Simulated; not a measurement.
# Cl₂F₂Ga₂H₂: reading failed and doubtful runs

3 inputs were typed for Cl₂F₂Ga₂H₂. Each is run as it stands; the log then has to tell whether the result can be used.

Program: an electronic-structure code, Gaussian basis. Level of theory: the settings change from run to run. These are calculated values, not measurements.

## (1) The molecule

The structure was relaxed beforehand with PBE0-D4 in a triple-zeta def2 set.

SMILES `[Cl][Ga@H-]1[F+][Ga@@H-]([Cl])[F+]1`, 8 atoms, charge 0, spin multiplicity 1.

Atoms are counted from 1 here; the program's logs count them from 0.

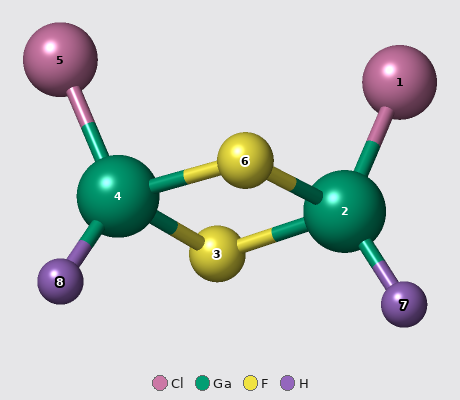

The structure; chlorine pink, gallium teal, fluorine yellow, hydrogen purple; atoms are numbered from 1 in the order of the file.

## (2) Try 1

Contents of in.yaml:

```yaml
crystal:
  periodic: [false, false, false]
  atoms:
    - {symbol: Cl, position_ang: [0.088297, 2.320323, 1.714231]}
    - {symbol: Ga, position_ang: [1.093120, 0.852173, 0.559011]}
    - {symbol: F, position_ang: [0.085158, 0.628596, -1.070400]}
    - {symbol: Ga, position_ang: [-0.866283, -1.005180, -0.687578]}
    - {symbol: Cl, position_ang: [-2.845203, -0.460363, -0.152127]}
    - {symbol: F, position_ang: [0.216067, -0.831793, 0.899685]}
    - {symbol: H, position_ang: [2.600560, 0.656843, 0.314093]}
    - {symbol: H, position_ang: [-0.371706, -2.160599, -1.576915]}
basis:
  gaussian: {orbitals: def2-mTZVPP}
hamiltonian: {xc: {name: HF}}
correlation: {active_space: {window: {electrons: 6, orbitals: 2}}}
```

Command:

```
$ dft run in.yaml --threads 4 --pin off --events-out ev --progress --plain --max-ram 10444MiB
```

Standard output:

```text
Functional definition: HF
  name "HF"
  cite "Fock, Z. Phys. 61, 126 (1930) doi:10.1007/BF01340294"
  parent pbe
  exchange = exact_x
  correlation = 0
1656 factors; integrals over basis functions are off by at most 1.6e-3 eV
mean field evaluation 1: about -135125.7923 eV, gradient 4.0e1 eV
mean field evaluation 2: about -135125.8049 eV, gradient 4.0e1 eV
mean field evaluation 4: about -135129.0683 eV, gradient 2.9e0 eV
mean field evaluation 8: about -135129.1045 eV, gradient 2.1e-4 eV
mean field -135129.10448450 eV, -4965.9029960086 hartree, gradient 2.4e-6 eV, S^2 0.000000; 0 other end points of the search recorded, 0 dependent functions left out
reference -135129.10448450 eV, -4965.9029960086 hartree; 58, 58 occupied and 126, 126 virtual orbitals, 1656 factors
Error: 6 electrons in 2 orbitals form no window around the highest filled level of the reference
```

Wall time 6.5 s (4 threads of Intel Xeon at 2.50GHz, shared host); peak memory 0.58 GiB.

**Diagnosis.** It ended in an error. The active space doesn't fit the electrons. To mend it, choose a window whose electrons and orbitals fit the reference.

## (3) Try 2

Contents of in.yaml:

```yaml
crystal:
  periodic: [false, false, false]
  atoms:
    - {symbol: Cl, position_ang: [0.088297, 2.320323, 1.714231]}
    - {symbol: Ga, position_ang: [1.093120, 0.852173, 0.559011]}
    - {symbol: F, position_ang: [0.085158, 0.628596, -1.070400]}
    - {symbol: Ga, position_ang: [-0.866283, -1.005180, -0.687578]}
    - {symbol: Cl, position_ang: [-2.845203, -0.460363, -0.152127]}
    - {symbol: F, position_ang: [0.216067, -0.831793, 0.899685]}
    - {symbol: H, position_ang: [2.600560, 0.656843, 0.314093]}
    - {symbol: H, position_ang: [-0.371706, -2.160599, -1.576915]}
basis:
  gaussian: {orbitals: aug-cc-pVDZ}
hamiltonian: {xc: {name: PBE1PBE}}
```

The command is unchanged.

Standard output:

```text
Error: YAML parse error: error: line 14 column 19: hamiltonian.xc: no functional is named "PBE1PBE"; the names, which are not case-sensitive, are SVWN5, SPW92, PBE, PBE0, PBEsol, revPBE, revPBE0, RPBE, rPW86-PBE, HSE06, wPBEh, LC-wPBE, HISS, HF, BLYP, B3LYP, B3LYP5, BHLYP, CAM-B3LYP, r2SCAN, r2SCANh, r2SCAN0, r2SCAN50, B97, wB97, wB97X, wB97X-V, B97M-V, wB97M-V, B2PLYP, B2GP-PLYP, PBE0-DH, PBE-QIDH
  --> <input>:14:19
   |
12 | basis:
13 |   gaussian: {orbitals: aug-cc-pVDZ}
14 | hamiltonian: {xc: {name: PBE1PBE}}
   |                   ^ hamiltonian.xc: no functional is named "PBE1PBE"; the names, which are not case-sensitive, are SVWN5, SPW92, PBE, PBE0, PBEsol, revPBE, revPBE0, RPBE, rPW86-PBE, HSE06, wPBEh, LC-wPBE, HISS, HF, BLYP, B3LYP, B3LYP5, BHLYP, CAM-B3LYP, r2SCAN, r2SCANh, r2SCAN0, r2SCAN50, B97, wB97, wB97X, wB97X-V, B97M-V, wB97M-V, B2PLYP, B2GP-PLYP, PBE0-DH, PBE-QIDH
```

Wall time 0.05 s (4 threads of Intel Xeon at 2.50GHz, shared host).

Diagnosis: Refused before any calculation. The method's name isn't one that the program takes here. To mend it, name a functional that the program knows.

## (4) Try 3

Contents of in.yaml:

```yaml
crystal:
  periodic: [false, false, false]
  atoms:
    - {symbol: Cl, position_ang: [0.088297, 2.320323, 1.714231]}
    - {symbol: Ga, position_ang: [1.093120, 0.852173, 0.559011]}
    - {symbol: F, position_ang: [0.085158, 0.628596, -1.070400]}
    - {symbol: Ga, position_ang: [-0.866283, -1.005180, -0.687578]}
    - {symbol: Cl, position_ang: [-2.845203, -0.460363, -0.152127]}
    - {symbol: F, position_ang: [0.216067, -0.831793, 0.899685]}
    - {symbol: H, position_ang: [2.600560, 0.656843, 0.314093]}
    - {symbol: H, position_ang: [-0.371706, -2.160599, -1.576915]}
basis:
  gaussian: {orbitals: STO-3G}
hamiltonian: {xc: {name: B3LYP5}}
accuracy: high
scf: {lower_state_search: off}
charge: 1
```

The command is unchanged.

Standard output:

```text
Error: YAML parse error: error: line 17 column 1: unknown field `charge`, expected one of crystal, accuracy, basis, kpoints, hamiltonian, magnetization, projection, total_charge, correlation, batch, efield, external_charges, scf, relax, neb, saddle, md, ramp, phonons, dielectric, real_time, elastic, magnetic_configurations, gw, evaluate, workflow, output, checkpoint, execution
  --> <input>:17:1
   |
15 | accuracy: high
16 | scf: {lower_state_search: off}
17 | charge: 1
   | ^ unknown field `charge`, expected one of crystal, accuracy, basis, kpoints, hamiltonian, magnetization, projection, total_charge, correlation, batch, efield, external_charges, scf, relax, neb, saddle, md, ramp, phonons, dielectric, real_time, elastic, magnetic_configurations, gw, evaluate, workflow, output, checkpoint, execution
```

Wall time 0.05 s (4 threads of Intel Xeon at 2.50GHz, shared host).

Diagnosis: Refused before any calculation. The input holds a key that doesn't belong there. Fix: remove the key, or spell it as the input reference has it.

## (5) How the tries ended

```csv
try,level,ended,cause,time
1,HF/def2-mTZVPP,stopped by an error,the active space doesn't fit the electrons,6.5 s
2,PBE1PBE/aug-cc-pVDZ,refused,the method's name isn't one that the program takes here,0.05 s
3,B3LYP5/STO-3G,refused,the input holds a key that doesn't belong there,0.05 s
```

In words: 1 stopped by an error, 2 refused. A refusal costs next to no computing time.
